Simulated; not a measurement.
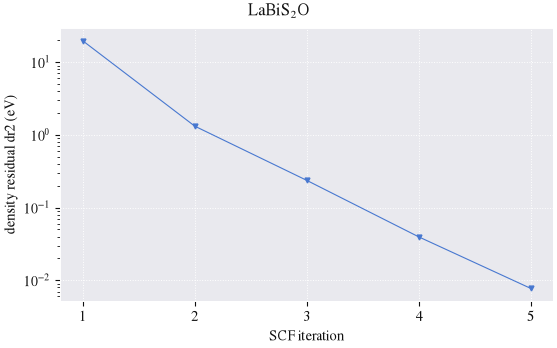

The plot shows the SCF iterations of a calculation: density residual dr2.

LaBiS₂O (10 atoms in the cell), run with an electronic-structure code.

```
crystal:
  lattice:
    - [4.06897062, 0.0, 0.0]
    - [0.0, 4.06897062, 0.0]
    - [0.0, 0.0, 14.22035297]
  atoms:
    - { symbol: Bi, position: [0.0, 0.5, 0.867775] }
    - { symbol: Bi, position: [0.5, 0.0, 0.132225] }
    - { symbol: La, position: [0.5, 0.0, 0.587742] }
    - { symbol: La, position: [0.0, 0.5, 0.412258] }
    - { symbol: O, position: [0.0, 0.0, 0.5] }
    - { symbol: O, position: [0.5, 0.5, 0.5] }
    - { symbol: S, position: [0.5, 0.0, 0.89002] }
    - { symbol: S, position: [0.0, 0.5, 0.10998] }
    - { symbol: S, position: [0.0, 0.5, 0.690201] }
    - { symbol: S, position: [0.5, 0.0, 0.309799] }
basis:
  ecutwfc: 420
kpoints:
  mp_grid: { grid: [6, 6, 2] }
hamiltonian:
  xc: pbe
  hubbard: { sites: [{ species: O, l: p, u_eff: 7.0 }] }
scf:
  occupations: { method: gaussian, width: 0.02 }
  max_iter: 5
output:
  forces: true
  eigenvalues: true
  stress: true
relax:
  adjacent_minimum: "off"
  f_tol: 0.005
  max_steps: 80
  cell: { stress_tol: 0.05 }
```

Run as:
```bash
dft run input.yaml --threads 8 --pin off --max-ram 14336MiB --backend cpu --events-out ev --progress --plain --runs-dir out
```

> Was self-consistency reached?

Not converged after 5 iterations. The residual is still falling at the last step (down to 8 × 10⁻³). From the first spectrum the program read the system as an insulator and chose the Resta preconditioner.

> Read the residual at the first and at the last step drawn.

It starts near 20 and ends near 8 × 10⁻³ eV.

> Why did it fail, and what helps?

The input holds a fault, too few SCF iterations: scf.max_iter set to 5.

Cost: the run behind this (10 atoms in its input) lasted 4.5 s of wall time on 8 threads of Arm Neoverse V1, with a peak memory of 1.2 GiB. The host was shared, so the time is rough. The program was a development build.
